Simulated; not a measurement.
# HPt24: the cost of one run

Program: an electronic-structure code. Level of theory: DFT PBE+D3(BJ), scalar-relativistic, plane waves, PAW. These are calculated values, not measurements.

2 further runs of the same task are left out: 2 set aside as unsound or not needed.

### 1 The structure to begin with

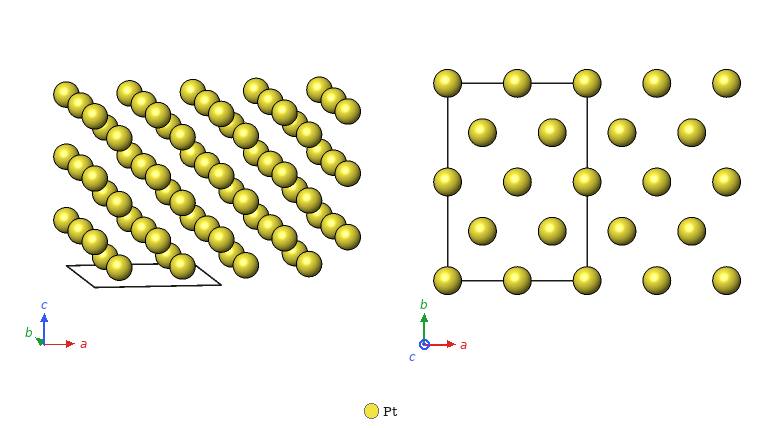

The starting structure, seen from the side (left, normal up) and from above (right) (platinum yellow; 2×1 surface cells, with atoms on the cell's edges repeated; the outline under the slab is one cell, and the vacuum is left out).

Coordinates:

```cif
data_structure
_symmetry_space_group_name_H-M 'Pmm2'
_symmetry_Int_Tables_number 25
_cell_length_a 2.7779
_cell_length_b 3.9286
_cell_length_c 23.9449
_cell_angle_alpha 90.000
_cell_angle_beta 90.000
_cell_angle_gamma 90.000
_cell_volume 261.32
loop_
_atom_site_label
_atom_site_type_symbol
_atom_site_symmetry_multiplicity
_atom_site_Wyckoff_symbol
_atom_site_fract_x
_atom_site_fract_y
_atom_site_fract_z
_atom_site_occupancy
Pt1 Pt 1 d 0.50000 0.50000 0.35498 1
Pt2 Pt 1 a 0.00000 0.00000 0.41299 1
Pt3 Pt 1 d 0.50000 0.50000 0.47100 1
Pt4 Pt 1 a 0.00000 0.00000 0.52890 1
Pt5 Pt 1 d 0.50000 0.50000 0.59107 1
Pt6 Pt 1 a 0.00000 0.00000 0.64228 1
```

Miller indices refer to the conventional cell of the relaxed bulk, Fm-3m (No. 225): a = 3.929 Å, b = 3.929 Å, c = 3.929 Å, α = 90.00°, β = 90.00°, γ = 90.00°.

This (110) slab, 6.9 Å thick as cut, with 17 Å of vacuum, in a 2×2 surface cell; its outer planes are Pt (top) and Pt (bottom), was relaxed beforehand with its lower half held: -300554.8547 eV, work function 5.38 eV (top face), 5.43 eV (bottom face), dipole along +c 0.011 e·Å per cell.

### 2 Start: H, top (Pt)

input.yaml

```yaml
crystal:
  lattice:
    - [5.5558884578, 0.0, 0.0]
    - [0.0, 7.8572128081, 0.0]
    - [0.0, 0.0, 25.9448605723]
  atoms:
    - { symbol: Pt, position: [0.25, 0.25, 0.3276178716] }
    - { symbol: Pt, position: [0.25, 0.75, 0.3276178716] }
    - { symbol: Pt, position: [0.75, 0.25, 0.3276178716] }
    - { symbol: Pt, position: [0.75, 0.75, 0.3276178716] }
    - { symbol: Pt, position: [0.5, 0.5, 0.3811534113] }
    - { symbol: Pt, position: [0.5, 0.0, 0.3811534113] }
    - { symbol: Pt, position: [0.0, 0.5, 0.3811534113] }
    - { symbol: Pt, position: [0.0, 0.0, 0.3811534113] }
    - { symbol: Pt, position: [0.75, 0.75, 0.4346889511] }
    - { symbol: Pt, position: [0.75, 0.25, 0.4346889511] }
    - { symbol: Pt, position: [0.25, 0.75, 0.4346889511] }
    - { symbol: Pt, position: [0.25, 0.25, 0.4346889511] }
    - { symbol: Pt, position: [0.0, 0.0, 0.4881253607] }
    - { symbol: Pt, position: [0.0, 0.5, 0.4881253607] }
    - { symbol: Pt, position: [0.5, 0.0, 0.4881253607] }
    - { symbol: Pt, position: [0.5, 0.5, 0.4881253607] }
    - { symbol: Pt, position: [0.25, 0.25, 0.5455055703] }
    - { symbol: Pt, position: [0.25, 0.75, 0.5455055703] }
    - { symbol: Pt, position: [0.75, 0.25, 0.5455055703] }
    - { symbol: Pt, position: [0.75, 0.75, 0.5455055703] }
    - { symbol: Pt, position: [0.5, 0.5, 0.5927662084] }
    - { symbol: Pt, position: [0.5, 0.0, 0.5927662084] }
    - { symbol: Pt, position: [0.0, 0.5, 0.5927662084] }
    - { symbol: Pt, position: [0.0, 0.0, 0.5927662084] }
    - { symbol: H, position: [0.5, 0.5, 0.6575189171] }
basis:
  ecutwfc: 420
kpoints:
  mp_grid: { grid: [5, 4, 1] }
hamiltonian:
  xc: pbe
  dispersion: d3bj
scf:
  occupations: { method: gaussian, width: 0.1 }
output:
  forces: true
  eigenvalues: true
  write_density: true
  write_potential: true
  elf: true
  volumetric_format: npy
relax:
  adjacent_minimum: "off"
  f_tol: 0.03
  max_steps: 70
  constraints: [{ sites: [0, 1, 2, 3, 4, 5, 6, 7, 8, 9, 10, 11] }]
efield:
  axis: 3
  dipole_correction: true
```

Run with:

```bash
> dft run input.yaml --threads 8 --pin off --max-ram 22528MiB --backend cpu --events-out ev --progress --plain --runs-dir out
```

Q: Estimate wall time and peak memory on 8 threads of Intel Xeon at 2.50GHz (Skylake/Cascade Lake), shared host.

About 9.1 min, with a peak of 8.9 GiB.
